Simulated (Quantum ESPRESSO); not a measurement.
# Grüneisen parameters and expansion of Al (Fm-3m)

Which modes of Al drive its thermal expansion?

Experimental results on record:
- volume expansion coefficient 69 1e-6/K and heat capacity C_P per formula unit 24.2 J/mol/K near room temperature (given in “High-Throughput Prediction of Finite-Temperature Properties using the Quasi-Harmonic Approximation”, 2016, arXiv:1603.06924)

Program: Quantum ESPRESSO 7.5. Level of theory: DFT LDA, scalar-relativistic, plane waves, GBRV ultrasoft pseudopotentials. Results are calculated unless marked as measured.

**1. The structure**

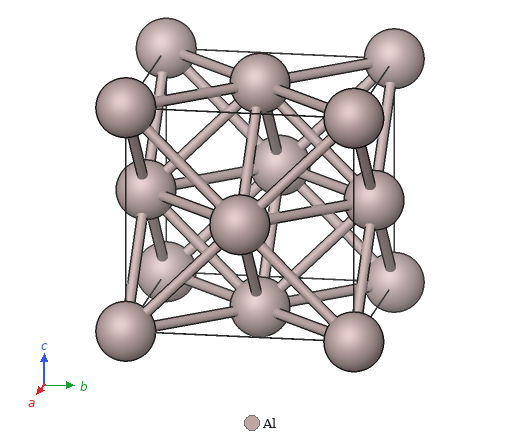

The starting structure, seen slightly off an axis (aluminium light grey). This picture shows the conventional cell, with its axes. Some periodic images of atoms are drawn too.

**2. Probe on a coarse mesh**

A cheap single point shows whether the cell is a metal or an insulator and how far it is from rest; that sets the k-mesh and the occupations of what follows.

probe.in reads:

```
&CONTROL
  calculation = 'scf'
  prefix      = 'x'
  outdir      = './tmp'
  pseudo_dir  = './pseudo'
  tprnfor     = .true.
  tstress     = .true.
  verbosity   = 'high'
/
&SYSTEM
  ibrav       = 0
  nat         = 1
  ntyp        = 1
  ecutwfc     = 40.0
  ecutrho     = 240.0
  occupations = 'smearing'
  smearing    = 'gaussian'
  degauss     = 0.01
/
&ELECTRONS
  conv_thr         = 1.0d-07
  mixing_beta      = 0.7
  electron_maxstep = 100
/
ATOMIC_SPECIES
 Al     26.9815  Al.upf
CELL_PARAMETERS angstrom
     0.000000000    2.024805000    2.024805000
     2.024805000    0.000000000    2.024805000
     2.024805000    2.024805000    0.000000000
ATOMIC_POSITIONS crystal
 Al     0.000000000   0.000000000   0.000000000
K_POINTS automatic
 8 8 8 0 0 0
```

The run is started by

```
$ OMP_NUM_THREADS=1 mpirun -n 8 pw.x -nk 8 -in probe.in > probe.out
```

What it wrote:

```text
Program PWSCF v.7.5

     This program is part of the open-source Quantum ESPRESSO suite
     for quantum simulation of materials; please cite
         "P. Giannozzi et al., J. Phys.:Condens. Matter 21 395502 (2009);
         "P. Giannozzi et al., J. Phys.:Condens. Matter 29 465901 (2017);
         "P. Giannozzi et al., J. Chem. Phys. 152 154105 (2020);
     in publications or presentations arising from this work. More details at

     Message from routine setup:
     using ibrav=0 with symmetry is DISCOURAGED, use correct ibrav instead

     G-vector sticks info
     --------------------
     sticks:   dense  smooth     PW     G-vecs:    dense   smooth      PW
     Sum         499     313    109                 7119     3839     749

     Using Slab Decomposition

     bravais-lattice index     =            0
     lattice parameter (alat)  =       5.4112  a.u.
     unit-cell volume          =     112.0408 (a.u.)^3
     number of atoms/cell      =            1
     number of atomic types    =            1
     number of electrons       =         3.00
     number of Kohn-Sham states=            6
     kinetic-energy cutoff     =      40.0000  Ry
     charge density cutoff     =     240.0000  Ry
     scf convergence threshold =      1.0E-07
     mixing beta               =       0.7000
     number of iterations used =            8  plain     mixing
     Exchange-correlation= SLA  PZ   NOGX NOGC
                           (   1   1   0   0   0   0   0)

     celldm(1)=   5.411243  celldm(2)=   0.000000  celldm(3)=   0.000000
     celldm(4)=   0.000000  celldm(5)=   0.000000  celldm(6)=   0.000000

     crystal axes: (cart. coord. in units of alat)
               a(1) = (   0.000000   0.707107   0.707107 )
               a(2) = (   0.707107   0.000000   0.707107 )
               a(3) = (   0.707107   0.707107   0.000000 )

     reciprocal axes: (cart. coord. in units 2 pi/alat)
               b(1) = ( -0.707107  0.707107  0.707107 )
               b(2) = (  0.707107 -0.707107  0.707107 )
               b(3) = (  0.707107  0.707107 -0.707107 )

     PseudoPot. # 1 for Al read from file:
     ./pseudo/Al.upf
     Pseudo is Ultrasoft + core correction, Zval =  3.0
     Using radial grid of  893 points,  3 beta functions with:
                l(1) =   0
                l(2) =   1
                l(3) =   2
     Q(r) pseudized with  8 coefficients,  rinner =    0.900   0.900   0.900
                                                       0.900   0.900

     atomic species   valence    mass     pseudopotential
     Al                3.00    26.98150     Al( 1.00)

     48 Sym. Ops., with inversion, found

                                    s                        frac. trans.

      isym =  1     identity

 cryst.   s( 1) = (     1          0          0      )
                  (     0          1          0      )
                  (     0          0          1      )

 cart.    s( 1) = (  1.0000000 -0.0000000  0.0000000 )
                  ( -0.0000000  1.0000000  0.0000000 )
                  ( -0.0000000  0.0000000  1.0000000 )

      isym =  2     180 deg rotation - cart. axis [0,0,1]

 cryst.   s( 2) = (     0          1         -1      )
                  (     1          0         -1      )
                  (     0          0         -1      )

 cart.    s( 2) = ( -1.0000000  0.0000000  0.0000000 )
                  (  0.0000000 -1.0000000  0.0000000 )
                  (  0.0000000 -0.0000000  1.0000000 )

      isym =  3     180 deg rotation - cart. axis [0,1,0]

 cryst.   s( 3) = (     0         -1          1      )
                  (     0         -1          0      )
                  (     1         -1          0      )

 cart.    s( 3) = ( -1.0000000 -0.0000000 -0.0000000 )
                  (  0.0000000  1.0000000 -0.0000000 )
                  (  0.0000000  0.0000000 -1.0000000 )

      isym =  4     180 deg rotation - cart. axis [1,0,0]

 cryst.   s( 4) = (    -1          0          0      )
                  (    -1          0          1      )
                  (    -1          1          0      )

 cart.    s( 4) = (  1.0000000  0.0000000 -0.0000000 )
                  ( -0.0000000 -1.0000000 -0.0000000 )
                  ( -0.0000000 -0.0000000 -1.0000000 )

      isym =  5     180 deg rotation - cart. axis [1,1,0]

 cryst.   s( 5) = (    -1          0          1      )
[...]
cart.    s( 5) = ( -0.0000000  1.0000000 -0.0000000 )
[...]
isym =  6     180 deg rotation - cart. axis [1,-1,0]

 cryst.   s( 6) = (     0         -1          0      )
[...]
cart.    s( 6) = (  0.0000000 -1.0000000 -0.0000000 )
[...]
isym =  7      90 deg rotation - cart. axis [0,0,-1]

 cryst.   s( 7) = (     0          1          0      )
[...]
cart.    s( 7) = (  0.0000000  1.0000000  0.0000000 )
[...]
isym =  8      90 deg rotation - cart. axis [0,0,1]

 cryst.   s( 8) = (     1          0         -1      )
[...]
cart.    s( 8) = ( -0.0000000 -1.0000000  0.0000000 )
[...]
isym =  9     180 deg rotation - cart. axis [1,0,1]

 cryst.   s( 9) = (    -1          1          0      )
[...]
cart.    s( 9) = (  0.0000000  0.0000000  1.0000000 )
[...]
isym = 10     180 deg rotation - cart. axis [-1,0,1]

 cryst.   s(10) = (     0          0         -1      )
[...]
cart.    s(10) = ( -0.0000000  0.0000000 -1.0000000 )
[...]
isym = 11      90 deg rotation - cart. axis [0,1,0]

 cryst.   s(11) = (     0          0          1      )
[...]
cart.    s(11) = ( -0.0000000 -0.0000000  1.0000000 )
[...]
isym = 12      90 deg rotation - cart. axis [0,-1,0]

 cryst.   s(12) = (     1         -1          0      )
[...]
cart.    s(12) = (  0.0000000 -0.0000000 -1.0000000 )
[...]
isym = 13     180 deg rotation - cart. axis [0,1,1]

 cryst.   s(13) = (     1          0          0      )
[...]
cart.    s(13) = ( -1.0000000  0.0000000 -0.0000000 )
[...]
isym = 14     180 deg rotation - cart. axis [0,1,-1]

 cryst.   s(14) = (    -1          0          0      )
[...]
cart.    s(14) = ( -1.0000000 -0.0000000  0.0000000 )
[...]
isym = 15      90 deg rotation - cart. axis [-1,0,0]

 cryst.   s(15) = (     0         -1          1      )
[...]
k = 0.2652 0.2652-0.2652 (   477 PWs)   bands (ev):

     0.2898   6.7614  18.2357  18.2357  20.1799  20.1799

     occupation numbers
     1.0000   1.0000   0.0000   0.0000   0.0000   0.0000

          k =-0.3536-0.3536 0.3536 (   476 PWs)   bands (ev):

     3.0736   3.2379  18.6745  18.6745  19.0454  22.4183

     occupation numbers
     1.0000   1.0000   0.0000   0.0000   0.0000   0.0000

          k = 0.1768 0.0000 0.0000 (   495 PWs)   bands (ev):

    -2.9073  17.3731  17.3732  17.7895  20.1099  22.1188

     occupation numbers
     1.0000   0.0000   0.0000   0.0000   0.0000   0.0000

          k = 0.2652 0.0884-0.0884 (   484 PWs)   bands (ev):

    -1.9276  12.8850  16.3189  17.8768  19.0185  21.4653

     occupation numbers
     1.0000   0.0000   0.0000   0.0000   0.0000   0.0000

          k = 0.3536 0.1768-0.1768 (   471 PWs)   bands (ev):

    -0.1240   8.4536  15.9726  16.7252  17.6725  23.5561

     occupation numbers
     1.0000   0.0000   0.0000   0.0000   0.0000   0.0000

          k =-0.2652-0.4419 0.4419 (   473 PWs)   bands (ev):

[...]
occupation numbers
[...]
k =-0.1768-0.3536 0.3536 (   477 PWs)   bands (ev):

[...]
occupation numbers
[...]
k =-0.0884-0.2652 0.2652 (   485 PWs)   bands (ev):

[...]
occupation numbers
[...]
k = 0.0000-0.1768 0.1768 (   489 PWs)   bands (ev):

[...]
occupation numbers
[...]
k = 0.3536 0.0000 0.0000 (   480 PWs)   bands (ev):

[...]
occupation numbers
[...]
k = 0.4419 0.0884-0.0884 (   478 PWs)   bands (ev):

[...]
occupation numbers
[...]
k =-0.1768-0.5303 0.5303 (   477 PWs)   bands (ev):

[...]
occupation numbers
[...]
k =-0.0884-0.4419 0.4419 (   479 PWs)   bands (ev):

[...]
occupation numbers
[...]
k = 0.0000-0.3536 0.3536 (   481 PWs)   bands (ev):

[...]
k = 0.5303-0.0000 0.0000 (   472 PWs)   bands (ev):

[...]
k =-0.0884-0.6187 0.6187 (   474 PWs)   bands (ev):

[...]
k = 0.0000-0.5303 0.5303 (   478 PWs)   bands (ev):

[...]
k =-0.7071 0.0000 0.0000 (   468 PWs)   bands (ev):

[...]
k = 0.3536 0.1768 0.0000 (   482 PWs)   bands (ev):

[...]
occupation numbers
[...]
k =-0.2652-0.4419 0.6187 (   481 PWs)   bands (ev):

[...]
occupation numbers
[...]
k =-0.1768-0.3536 0.5303 (   476 PWs)   bands (ev):

[...]
occupation numbers
[...]
k =-0.1768-0.5303 0.7071 (   471 PWs)   bands (ev):

[...]
occupation numbers
[...]
k =-0.0884-0.4419 0.6187 (   478 PWs)   bands (ev):

[...]
occupation numbers
[...]
k = 0.0000-0.3536 0.5303 (   481 PWs)   bands (ev):

[...]
occupation numbers
     1.0000   0.9998   0.0000   0.0000   0.0000   0.0000

          k =-0.7071 0.1768-0.0000 (   478 PWs)   bands (ev):

     5.2417   6.5584   9.4068  10.7889  17.6759  19.5104

     occupation numbers
     1.0000   1.0000   0.0000   0.0000   0.0000   0.0000

          k =-0.7071 0.3536 0.0000 (   488 PWs)   bands (ev):

     6.8054   6.8054   7.8644   8.5450  23.2516  23.2516

     occupation numbers
     1.0000   1.0000   0.0172   0.0000   0.0000   0.0000

     the Fermi energy is     7.6608 ev

!    total energy              =      -6.64331652 Ry
     estimated scf accuracy    <       0.00000001 Ry
     smearing contrib. (-TS)   =      -0.00030866 Ry
     internal energy E=F+TS    =      -6.64300785 Ry

     The total energy is F=E-TS. E is the sum of the following terms:
     one-electron contribution =       2.96517986 Ry
     hartree contribution      =       0.00882748 Ry
     xc contribution           =      -4.22493035 Ry
     ewald contribution        =      -5.39208485 Ry

     convergence has been achieved in   4 iterations

     Forces acting on atoms (cartesian axes, Ry/au):

     atom    1 type  1   force =     0.00000000    0.00000000    0.00000000
     The non-local contrib.  to forces
     atom    1 type  1   force =     0.00000000    0.00000000    0.00000000
     The ionic contribution  to forces
     atom    1 type  1   force =    -0.00000000   -0.00000000   -0.00000000
     The local contribution  to forces
     atom    1 type  1   force =     0.00000000    0.00000000   -0.00000000
     The core correction contribution to forces
     atom    1 type  1   force =     0.00000000    0.00000000    0.00000000
     The Hubbard contrib.    to forces
     atom    1 type  1   force =     0.00000000    0.00000000    0.00000000
     The SCF correction term to forces
     atom    1 type  1   force =     0.00000000   -0.00000000   -0.00000000

     Total force =     0.000000     Total SCF correction =     0.000000

     Computing stress (Cartesian axis) and pressure

          total   stress  (Ry/bohr**3)                   (kbar)     P=      -37.60
  -0.00025557  -0.00000000  -0.00000000          -37.60       -0.00       -0.00
  -0.00000000  -0.00025557   0.00000000           -0.00      -37.60        0.00
  -0.00000000  -0.00000000  -0.00025557           -0.00       -0.00      -37.60

     kinetic stress (kbar)   1531.33      0.00      0.00
                                0.00   1531.33      0.00
                                0.00      0.00   1531.33

     local   stress (kbar)    312.21      0.00      0.00
                                0.00    312.21     -0.00
                                0.00     -0.00    312.21

     nonloc. stress (kbar)   1337.18     -0.00     -0.00
                               -0.00   1337.18     -0.00
                               -0.00     -0.00   1337.18

     hartree stress (kbar)      3.86     -0.00      0.00
                               -0.00      3.86      0.00
                                0.00      0.00      3.86

     exc-cor stress (kbar)   2563.43      0.00      0.00
                                0.00   2563.43      0.00
                                0.00      0.00   2563.43

     corecor stress (kbar)  -3425.74      0.00     -0.00
                                0.00  -3425.74      0.00
                               -0.00      0.00  -3425.74

     ewald   stress (kbar)  -2359.86      0.00      0.00
                                0.00  -2359.86      0.00
                                0.00      0.00  -2359.86

     hubbard stress (kbar)      0.00      0.00      0.00
                                0.00      0.00      0.00
                                0.00      0.00      0.00

     DFT-D   stress (kbar)      0.00      0.00      0.00
[...]
XDM     stress (kbar)      0.00      0.00      0.00
[...]
dft-nl  stress (kbar)      0.00      0.00      0.00
                                0.00      0.00      0.00
                                0.00      0.00      0.00

     TS-vdW  stress (kbar)      0.00      0.00      0.00
                                0.00      0.00      0.00
                                0.00      0.00      0.00

     MDB     stress (kbar)      0.00      0.00      0.00
                                0.00      0.00      0.00
                                0.00      0.00      0.00

     3D-RISM stress (kbar)      0.00      0.00      0.00
                                0.00      0.00      0.00
                                0.00      0.00      0.00

     Writing all to output data dir ./tmp/x.save/ :
     XML data file, charge density, pseudopotentials, collected wavefunctions

   JOB DONE.
```

Run time: 1.4 s. Hardware: 8 MPI ranks of Intel Xeon Platinum 8488C (Sapphire Rapids), shared host; 9.9 s of CPU time.

This step gave:

| Property | Result |
| --- | --- |
| volume per atom | 16.60 Å³ |
| pressure | -3.760 GPa |
| gap on the k-mesh | 0 eV |

The start is under -3.8 GPa at this level and looks like a metal on this mesh.

(Part 1 of 6 ends here.)

[Logs are printed without paths, hosts, clocks, repeated set-up lines and the standing remarks that a program may print on its own settings, such as how far it seeks lower states.]

[Hosts, paths, dates, database ids (printed as entryN), source tags and the programs' standing remarks are cut or masked in the printed files.]

[A step with changed settings may run another functional than the one named; its input shows which.]

[Of the runs on displaced cells, only some may be shown.]
